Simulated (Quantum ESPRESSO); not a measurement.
# CaS (Oldhamite): deformation potentials from strained cells

Aim: how do the band edges of CaS (Oldhamite) move and split under small strains?

Method: DFT PBE, scalar-relativistic, plane waves, GBRV ultrasoft pseudopotentials, in Quantum ESPRESSO 7.5.

The database entry behind the starting cell differs from later determinations by our own check (0.1 to 0.3 % short, probably kX units), so it need not match the best structure at ambient conditions.

## Step 1: Set-up

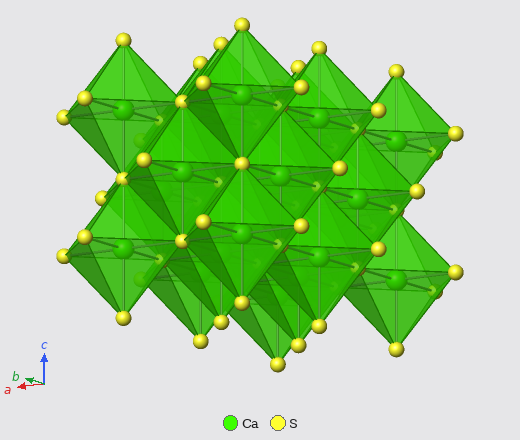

The starting structure, seen from a free direction (calcium green, sulfur yellow). 1×2×1 cells are drawn. This picture shows the conventional cell, with its axes. Some periodic images of atoms are drawn too.

## Step 2: Ground state

The self-consistent density of the unstrained cell, on which its band runs build.

The input, scf.in:

```
&CONTROL
  calculation = 'scf'
  prefix      = 'x'
  outdir      = './tmp'
  pseudo_dir  = './pseudo'
  tprnfor     = .true.
  tstress     = .true.
/
&SYSTEM
  ibrav       = 0
  nat         = 2
  ntyp        = 2
  ecutwfc     = 40.0
  ecutrho     = 240.0
  occupations = 'fixed'
  nbnd        = 10
/
&ELECTRONS
  conv_thr         = 1.0d-12
  mixing_beta      = 0.7
  electron_maxstep = 100
/
ATOMIC_SPECIES
 Ca     40.0780  Ca.upf
 S      32.0600  S.upf
CELL_PARAMETERS angstrom
     0.000000000    2.843000000    2.843000000
     2.843000000    0.000000000    2.843000000
     2.843000000    2.843000000    0.000000000
ATOMIC_POSITIONS crystal
 Ca     0.000000000   0.000000000   0.000000000
 S      0.500000000   0.500000000   0.500000000
K_POINTS automatic
 8 8 8 0 0 0
```

The run is started by

```bash
$ OMP_NUM_THREADS=1 mpirun -n 4 pw.x -nk 4 -in scf.in > scf.out
```

What it wrote:

```text
Program PWSCF v.7.5

     This program is part of the open-source Quantum ESPRESSO suite
     for quantum simulation of materials; please cite
         "P. Giannozzi et al., J. Phys.:Condens. Matter 21 395502 (2009);
         "P. Giannozzi et al., J. Phys.:Condens. Matter 29 465901 (2017);
         "P. Giannozzi et al., J. Chem. Phys. 152 154105 (2020);
     in publications or presentations arising from this work. More details at

     Message from routine setup:
[...]
Total force =     0.000000     Total SCF correction =     0.000000

     Computing stress (Cartesian axis) and pressure

          total   stress  (Ry/bohr**3)                   (kbar)     P=        7.43
   0.00005053  -0.00000000  -0.00000000            7.43       -0.00       -0.00
  -0.00000000   0.00005053  -0.00000000           -0.00        7.43       -0.00
  -0.00000000  -0.00000000   0.00005053           -0.00       -0.00        7.43

     Writing all to output data dir ./tmp/x.save/ :
     XML data file, charge density, pseudopotentials, collected wavefunctions

   JOB DONE.
[key lines of the parts left out:]
!    total energy              =     -99.34188616 Ry
convergence has been achieved in  15 iterations
```

The job ended after 4.7 s (4 MPI ranks of Intel Xeon Platinum 8488C (Sapphire Rapids), shared host; peak memory 0.08 GiB; 18 s of CPU time).

This step gave:

- free energy: -1351.6152 eV
- energy per atom: -675.8076 eV
- volume per atom: 22.98 Å³
- pressure: 0.743 GPa
- gap on the ground-state mesh: 2.355 eV

At this level the gap is 2.35 eV on the k-mesh of the self-consistent run, which can miss the band edges.

## Step 3: Curvature at the band edges

Central differences along 13 directions give the curvature at each extremum. Two step lengths are used, which the caption names.

The input, bands.in:

```
&CONTROL
  verbosity = 'high'
  calculation = 'bands'
  prefix      = 'x'
  outdir      = './tmp'
  pseudo_dir  = './pseudo'
/
&SYSTEM
  nbnd = 16
  ibrav       = 0
  nat         = 2
  ntyp        = 2
  ecutwfc     = 40.0
  ecutrho     = 240.0
  occupations = 'fixed'
/
&ELECTRONS
  diago_full_acc = .true.
  diago_thr_init = 1.0d-9
  conv_thr         = 1.0d-12
  mixing_beta      = 0.7
  electron_maxstep = 100
/
ATOMIC_SPECIES
 Ca     40.0780  Ca.upf
 S      32.0600  S.upf
CELL_PARAMETERS angstrom
     0.000000000    2.843000000    2.843000000
     2.843000000    0.000000000    2.843000000
     2.843000000    2.843000000    0.000000000
ATOMIC_POSITIONS crystal
 Ca     0.000000000   0.000000000   0.000000000
 S      0.500000000   0.500000000   0.500000000
K_POINTS crystal
 106
   0.000000000 -0.500000000 -0.500000000 1
   0.000000000 -0.481900900 -0.481900900 1
   0.018099100 -0.500000000 -0.481900900 1
   0.018099100 -0.481900900 -0.500000000 1
   0.012797996 -0.487202004 -0.474404007 1
  -0.012797996 -0.487202004 -0.500000000 1
   0.012797996 -0.474404007 -0.487202004 1
  -0.012797996 -0.500000000 -0.487202004 1
      [... 98 more points cut here ...]
```

The run is started by

```bash
$ OMP_NUM_THREADS=1 mpirun -n 4 pw.x -nk 4 -in bands.in > bands.out
```

What it wrote:

```text
[banner, memory and clock lines left out]
Program PWSCF v.7.5

     Atomic positions and unit cell read from directory:
     ./tmp/x.save/

     Message from routine setup:
     using ibrav=0 with symmetry is DISCOURAGED, use correct ibrav instead

     G-vector sticks info

     bravais-lattice index     =            0
     lattice parameter (alat)  =       7.5979  a.u.
     unit-cell volume          =     310.1396 (a.u.)^3
     number of atoms/cell      =            2
     number of atomic types    =            2
     number of electrons       =        16.00
[...]
k =-0.6815 0.0000-0.0000 (  1318 PWs)   bands (ev):

   -33.1101 -14.2245 -14.1498 -14.1498  -4.6295   3.7917   5.2701   5.2701
[...]
k =-0.7071 0.0256-0.0000 (  1316 PWs)   bands (ev):

[...]
k =-0.7071 0.0000 0.0256 (  1316 PWs)   bands (ev):

[...]
[... levels at further points cut ...]
          k = 0.0111-0.0111-0.0111 (  1363 PWs)   bands (ev):

   -33.1252 -14.1011 -14.1007 -14.1007  -5.2550   6.0650   6.0737   6.0737
    10.2448  10.2478  10.2478  10.2742  10.8439  10.8439  16.9473  19.1205

     XML data file, pseudopotentials, collected wavefunctions
```

Elapsed: 5.9 s, on 4 MPI ranks; peak memory 0.08 GiB; 23 s of CPU time.

Numbers from this step:

- gap: 2.355 eV
- least direct gap at the extrema: 3.164 eV

Principal masses from central differences at 0.008 and 0.03 1/Å; none where several bands meet, where no mass tensor could be fitted or where the gap at the point is too small for a parabola; 0.04 and 0.08 1/Å away from Γ, extrapolated to zero step, since the plane-wave count jumps with k. Band extrema:

| band | point | k1 | k2 | k3 | valleys in the zone | degeneracy | E - E_VBM (eV) | direct gap there (eV) | m1 (m_e) | m2 (m_e) | m3 (m_e) | DOS mass of one valley (m_e) | conductivity mass (m_e) | non-parabolicity (1/eV) |
| --- | --- | --- | --- | --- | --- | --- | --- | --- | --- | --- | --- | --- | --- | --- |
| conduction | X | 0 | -0.5 | -0.5 | 3 | 1 | 2.355 | 3.164 | 0.311 | 0.311 | 1.42 | 0.516 | 0.42 | - |
| valence | Γ | 0 | 0 | 0 | 1 | 3 | 0 | 4.166 | - | - | - | - | - | - |

The refined gap is 2.355 eV, within a few meV of the value on the ground-state mesh. The valence top is threefold here, which spin–orbit coupling would split.

## Step 4: Ground state of the strained cell: uniform, +1 %

Uniform scaling of the cell gives the volume potentials and the stiffness against it.

The cell differs from the one that the last finished run ended in (a 4.021 → 4.061 Å, b 4.021 → 4.061 Å, c 4.021 → 4.061 Å).

scf.in: that of step 2 with these lines changed.

```diff
@@ -18,3 +18,3 @@
 &ELECTRONS
-  conv_thr         = 1.0d-12
+  conv_thr         = 1.0d-10
   mixing_beta      = 0.7
@@ -26,5 +26,5 @@
 CELL_PARAMETERS angstrom
-     0.000000000    2.843000000    2.843000000
-     2.843000000    0.000000000    2.843000000
-     2.843000000    2.843000000    0.000000000
+     0.000000000    2.871430000    2.871430000
+     2.871430000    0.000000000    2.871430000
+     2.871430000    2.871430000    0.000000000
 ATOMIC_POSITIONS crystal
@@ -33,2 +33,2 @@
 K_POINTS automatic
- 8 8 8 0 0 0
+ 6 6 6 0 0 0
```

The run is started by

```bash
$ OMP_NUM_THREADS=1 mpirun -n 4 pw.x -nk 4 -in scf.in > scf.out
```

What it wrote:

```text
[banner, memory and clock lines left out]
Program PWSCF v.7.5

     Message from routine setup:
     using ibrav=0 with symmetry is DISCOURAGED, use correct ibrav instead

     G-vector sticks info

     bravais-lattice index     =            0
     lattice parameter (alat)  =       7.6738  a.u.
     unit-cell volume          =     319.5371 (a.u.)^3
     number of atoms/cell      =            2
     number of atomic types    =            2
     number of electrons       =        16.00
[...]
atom    2 type  2   force =    -0.00000000   -0.00000000   -0.00000000

     Total force =     0.000000     Total SCF correction =     0.000000

     Computing stress (Cartesian axis) and pressure

          total   stress  (Ry/bohr**3)                   (kbar)     P=       -9.40
  -0.00006391   0.00000000  -0.00000000           -9.40        0.00       -0.00
   0.00000000  -0.00006391  -0.00000000            0.00       -9.40       -0.00
  -0.00000000  -0.00000000  -0.00006391           -0.00       -0.00       -9.40

     XML data file, charge density, pseudopotentials, collected wavefunctions
[key lines of the parts left out:]
!    total energy              =     -99.34178046 Ry
convergence has been achieved in  11 iterations
```

Wall time 3.4 s (4 MPI ranks); peak memory 0.37 GiB.

The run ends at a pressure of -0.94 GPa.

## Step 5: Strained cell: uniform, +1 %

The levels at the band extrema in this cell.

The input, bands.in:

```
&CONTROL
  verbosity = 'high'
  calculation = 'bands'
  prefix      = 'x'
  outdir      = './tmp'
  pseudo_dir  = './pseudo'
/
&SYSTEM
  nbnd = 16
  ibrav       = 0
  nat         = 2
  ntyp        = 2
  ecutwfc     = 40.0
  ecutrho     = 240.0
  occupations = 'fixed'
/
&ELECTRONS
  diago_full_acc = .true.
  diago_thr_init = 1.0d-9
  conv_thr         = 1.0d-10
  mixing_beta      = 0.7
  electron_maxstep = 100
/
ATOMIC_SPECIES
 Ca     40.0780  Ca.upf
 S      32.0600  S.upf
CELL_PARAMETERS angstrom
     0.000000000    2.871430000    2.871430000
     2.871430000    0.000000000    2.871430000
     2.871430000    2.871430000    0.000000000
ATOMIC_POSITIONS crystal
 Ca     0.000000000   0.000000000   0.000000000
 S      0.500000000   0.500000000   0.500000000
K_POINTS crystal
 4
   0.000000000  0.500000000  0.500000000 1
   0.500000000  0.000000000  0.500000000 1
   0.500000000  0.500000000  0.000000000 1
   0.000000000  0.000000000  0.000000000 1
```

The run is started by

```bash
$ OMP_NUM_THREADS=1 mpirun -n 4 pw.x -nk 4 -in bands.in > bands.out
```

What it wrote:

```text
[banner, memory and clock lines left out]
Program PWSCF v.7.5

     Atomic positions and unit cell read from directory:
     ./tmp/x.save/

     Message from routine setup:
     using ibrav=0 with symmetry is DISCOURAGED, use correct ibrav instead

     G-vector sticks info

     bravais-lattice index     =            0
     lattice parameter (alat)  =       7.6738  a.u.
     unit-cell volume          =     319.5371 (a.u.)^3
     number of atoms/cell      =            2
     number of atomic types    =            2
     number of electrons       =        16.00
[...]
-33.5251 -14.6181 -14.5525 -14.5525  -4.8706   3.5486   4.9838   4.9838
     8.1901  11.3181  11.6660  12.4174  12.4516  12.4516  15.9394  17.3896

          k = 0.0000 0.7071 0.0000 (  1362 PWs)   bands (ev):

   -33.5251 -14.6181 -14.5525 -14.5525  -4.8706   3.5486   4.9838   4.9838
[...]
k = 0.0000 0.0000 0.7071 (  1362 PWs)   bands (ev):

[...]
k = 0.0000 0.0000 0.0000 (  1363 PWs)   bands (ev):

   -33.5380 -14.5090 -14.5090 -14.5090  -5.4662   5.7717   5.7717   5.7717
     9.7697   9.9386   9.9386   9.9386  10.5063  10.5063  16.5654  18.6200

     XML data file, pseudopotentials, collected wavefunctions
```

Wall time 1.9 s (4 MPI ranks); peak memory 0.37 GiB; 6.6 s of CPU time.

From the highest filled level of the list; bands 1 to 8 are filled. Levels at the listed points:

| k1 | k2 | k3 | band 6 (eV) | band 7 (eV) | band 8 (eV) | band 9 (eV) | band 10 (eV) | band 11 (eV) |
| --- | --- | --- | --- | --- | --- | --- | --- | --- |
| 0 | 0.5 | 0.5 | -2.223 | -0.7879 | -0.7879 | 2.418 | 5.546 | 5.894 |
| 0.5 | 0 | 0.5 | -2.223 | -0.7879 | -0.7879 | 2.418 | 5.546 | 5.894 |
| 0.5 | 0.5 | 0 | -2.223 | -0.7879 | -0.7879 | 2.418 | 5.546 | 5.894 |
| 0 | 0 | 0 | 0 | 0 | 0 | 3.998 | 4.167 | 4.167 |

## Step 6: Ground state of the strained cell: uniform, -1 %

The opposite sign, so that central differences cancel the even orders.

The cell differs from the one that the last finished run ended in (a 4.061 → 3.980 Å, b 4.061 → 3.980 Å, c 4.061 → 3.980 Å).

scf.in: that of step 4 with these lines changed.

```diff
@@ -26,5 +26,5 @@
 CELL_PARAMETERS angstrom
-     0.000000000    2.871430000    2.871430000
-     2.871430000    0.000000000    2.871430000
-     2.871430000    2.871430000    0.000000000
+     0.000000000    2.814570000    2.814570000
+     2.814570000    0.000000000    2.814570000
+     2.814570000    2.814570000    0.000000000
 ATOMIC_POSITIONS crystal
```

The run is started by

```bash
$ OMP_NUM_THREADS=1 mpirun -n 4 pw.x -nk 4 -in scf.in > scf.out
```

What it wrote:

```text
[banner, memory and clock lines left out]
Program PWSCF v.7.5

     Message from routine setup:
     using ibrav=0 with symmetry is DISCOURAGED, use correct ibrav instead

     G-vector sticks info

     bravais-lattice index     =            0
     lattice parameter (alat)  =       7.5219  a.u.
     unit-cell volume          =     300.9281 (a.u.)^3
     number of atoms/cell      =            2
     number of atomic types    =            2
     number of electrons       =        16.00
[...]
atom    2 type  2   force =    -0.00000000   -0.00000000    0.00000000

     Total force =     0.000000     Total SCF correction =     0.000000

     Computing stress (Cartesian axis) and pressure

          total   stress  (Ry/bohr**3)                   (kbar)     P=       26.79
   0.00018212   0.00000000   0.00000000           26.79        0.00        0.00
   0.00000000   0.00018212   0.00000000            0.00       26.79        0.00
   0.00000000   0.00000000   0.00018212            0.00        0.00       26.79

     XML data file, charge density, pseudopotentials, collected wavefunctions
[key lines of the parts left out:]
!    total energy              =     -99.34078565 Ry
convergence has been achieved in  11 iterations
```

The job ended after 3.3 s (4 MPI ranks; peak memory 0.37 GiB; 12 s of CPU time).

The run ends at a pressure of 2.68 GPa.

## Step 7: Strained cell: uniform, -1 %

bands.in: that of step 5 with these lines changed.

```diff
@@ -27,5 +27,5 @@
 CELL_PARAMETERS angstrom
-     0.000000000    2.871430000    2.871430000
-     2.871430000    0.000000000    2.871430000
-     2.871430000    2.871430000    0.000000000
+     0.000000000    2.814570000    2.814570000
+     2.814570000    0.000000000    2.814570000
+     2.814570000    2.814570000    0.000000000
 ATOMIC_POSITIONS crystal
```

The run is started by

```bash
$ OMP_NUM_THREADS=1 mpirun -n 4 pw.x -nk 4 -in bands.in > bands.out
```

What it wrote:

```text
[banner, memory and clock lines left out]
Program PWSCF v.7.5

     Atomic positions and unit cell read from directory:
     ./tmp/x.save/

     Message from routine setup:
     using ibrav=0 with symmetry is DISCOURAGED, use correct ibrav instead

     G-vector sticks info

     bravais-lattice index     =            0
     lattice parameter (alat)  =       7.5219  a.u.
     unit-cell volume          =     300.9281 (a.u.)^3
     number of atoms/cell      =            2
     number of atomic types    =            2
     number of electrons       =        16.00
[...]
-32.6835 -13.8223 -13.7370 -13.7370  -4.3761   4.0527   5.5688   5.5688
     8.6816  12.0616  12.5951  13.3228  13.3228  13.3468  17.0179  18.4634

          k = 0.0000 0.7071 0.0000 (  1298 PWs)   bands (ev):

   -32.6835 -13.8223 -13.7370 -13.7370  -4.3761   4.0527   5.5688   5.5688
[...]
k = 0.0000 0.0000 0.7071 (  1298 PWs)   bands (ev):

[...]
k = 0.0000 0.0000 0.0000 (  1243 PWs)   bands (ev):

   -32.7014 -13.6811 -13.6811 -13.6811  -5.0371   6.3988   6.3988   6.3988
    10.5573  10.5573  10.5573  10.7751  11.1772  11.1772  17.3312  19.6546

     XML data file, pseudopotentials, collected wavefunctions
```

The job ended after 1.9 s (4 MPI ranks; peak memory 0.37 GiB).

From the highest filled level of the list; bands 1 to 8 are filled. Levels at the listed points:

| k1 | k2 | k3 | band 6 (eV) | band 7 (eV) | band 8 (eV) | band 9 (eV) | band 10 (eV) | band 11 (eV) |
| --- | --- | --- | --- | --- | --- | --- | --- | --- |
| 0 | 0.5 | 0.5 | -2.346 | -0.83 | -0.83 | 2.283 | 5.663 | 6.196 |
| 0.5 | 0 | 0.5 | -2.346 | -0.83 | -0.83 | 2.283 | 5.663 | 6.196 |
| 0.5 | 0.5 | 0 | -2.346 | -0.83 | -0.83 | 2.283 | 5.663 | 6.196 |
| 0 | 0 | 0 | 0 | 0 | 0 | 4.159 | 4.159 | 4.159 |

## Step 8: Ground state of the strained cell: along z, +1 %

A stretch along z lowers the symmetry: it can split degenerate edges and shift valleys on the z axis against those on x and y.

The cell differs from the one that the last finished run ended in (a 3.980 → 4.041 Å, b 3.980 → 4.041 Å, c 3.980 → 4.021 Å, γ 60.0 → 59.7°).

scf.in: that of step 6 with these lines changed.

```diff
@@ -26,5 +26,5 @@
 CELL_PARAMETERS angstrom
-     0.000000000    2.814570000    2.814570000
-     2.814570000    0.000000000    2.814570000
-     2.814570000    2.814570000    0.000000000
+     0.000000000    2.843000000    2.871430000
+     2.843000000    0.000000000    2.871430000
+     2.843000000    2.843000000    0.000000000
 ATOMIC_POSITIONS crystal
```

The run is started by

```bash
$ OMP_NUM_THREADS=1 mpirun -n 4 pw.x -nk 4 -in scf.in > scf.out
```

What it wrote:

```text
[banner, memory and clock lines left out]
Program PWSCF v.7.5

     Message from routine setup:
     using ibrav=0 with symmetry is DISCOURAGED, use correct ibrav instead

     G-vector sticks info

     bravais-lattice index     =            0
     lattice parameter (alat)  =       7.6359  a.u.
     unit-cell volume          =     313.2410 (a.u.)^3
     number of atoms/cell      =            2
     number of atomic types    =            2
     number of electrons       =        16.00
[...]
atom    2 type  2   force =     0.00000000    0.00000000   -0.00000000

     Total force =     0.000000     Total SCF correction =     0.000000

     Computing stress (Cartesian axis) and pressure

          total   stress  (Ry/bohr**3)                   (kbar)     P=        1.77
   0.00003443  -0.00000000   0.00000000            5.06       -0.00        0.00
  -0.00000000   0.00003443   0.00000000           -0.00        5.06        0.00
   0.00000000   0.00000000  -0.00003269            0.00        0.00       -4.81

     XML data file, charge density, pseudopotentials, collected wavefunctions
[key lines of the parts left out:]
!    total energy              =     -99.34187706 Ry
convergence has been achieved in  11 iterations
```

Elapsed: 4 s, on 4 MPI ranks; peak memory 0.37 GiB.

The run ends at a pressure of 0.18 GPa.

## Step 9: Strained cell: along z, +1 %

bands.in: that of step 7 with these lines changed.

```diff
@@ -27,5 +27,5 @@
 CELL_PARAMETERS angstrom
-     0.000000000    2.814570000    2.814570000
-     2.814570000    0.000000000    2.814570000
-     2.814570000    2.814570000    0.000000000
+     0.000000000    2.843000000    2.871430000
+     2.843000000    0.000000000    2.871430000
+     2.843000000    2.843000000    0.000000000
 ATOMIC_POSITIONS crystal
```

The run is started by

```bash
$ OMP_NUM_THREADS=1 mpirun -n 4 pw.x -nk 4 -in bands.in > bands.out
```

What it wrote:

```text
[banner, memory and clock lines left out]
Program PWSCF v.7.5

     Atomic positions and unit cell read from directory:
     ./tmp/x.save/

     Message from routine setup:
     using ibrav=0 with symmetry is DISCOURAGED, use correct ibrav instead

     G-vector sticks info

     bravais-lattice index     =            0
     lattice parameter (alat)  =       7.6359  a.u.
     unit-cell volume          =     313.2410 (a.u.)^3
     number of atoms/cell      =            2
     number of atomic types    =            2
     number of electrons       =        16.00
[...]
-33.2488 -14.3558 -14.2861 -14.2859  -4.7065   3.7222   5.1541   5.1705
     8.3497  11.5667  11.9683  12.7130  12.7256  12.7570  16.3006  17.7192

          k = 0.0000 0.7107 0.0000 (  1342 PWs)   bands (ev):

   -33.2488 -14.3558 -14.2861 -14.2859  -4.7065   3.7222   5.1541   5.1705
[...]
k = 0.0000 0.0000 0.7036 (  1330 PWs)   bands (ev):

[...]
k = 0.0000 0.0000 0.0000 (  1363 PWs)   bands (ev):

   -33.2634 -14.2396 -14.2363 -14.2363  -5.3271   5.9706   5.9772   5.9772
    10.0863  10.0947  10.1654  10.1654  10.7196  10.7429  16.8166  18.9360

     XML data file, pseudopotentials, collected wavefunctions
```

The job ended after 2 s (4 MPI ranks; peak memory 0.37 GiB).

From the highest filled level of the list; bands 1 to 8 are filled. Levels at the listed points:

| k1 | k2 | k3 | band 6 (eV) | band 7 (eV) | band 8 (eV) | band 9 (eV) | band 10 (eV) | band 11 (eV) |
| --- | --- | --- | --- | --- | --- | --- | --- | --- |
| 0 | 0.5 | 0.5 | -2.255 | -0.8231 | -0.8067 | 2.373 | 5.59 | 5.991 |
| 0.5 | 0 | 0.5 | -2.255 | -0.8231 | -0.8067 | 2.373 | 5.59 | 5.991 |
| 0.5 | 0.5 | 0 | -2.288 | -0.7823 | -0.7823 | 2.378 | 5.567 | 6.005 |
| 0 | 0 | 0 | -0.0065 | 0 | 0 | 4.109 | 4.117 | 4.188 |

[end of part 1 of 2]

[Launcher and loader lines and one remark on files are left out of these logs.]

[Logs are printed without paths, hosts, clocks, repeated set-up lines and the standing remarks that a program may print on its own settings, such as how far it seeks lower states.]

[Hosts, paths, dates, database ids (printed as entryN), source tags and the programs' standing remarks are cut or masked in the printed files.]
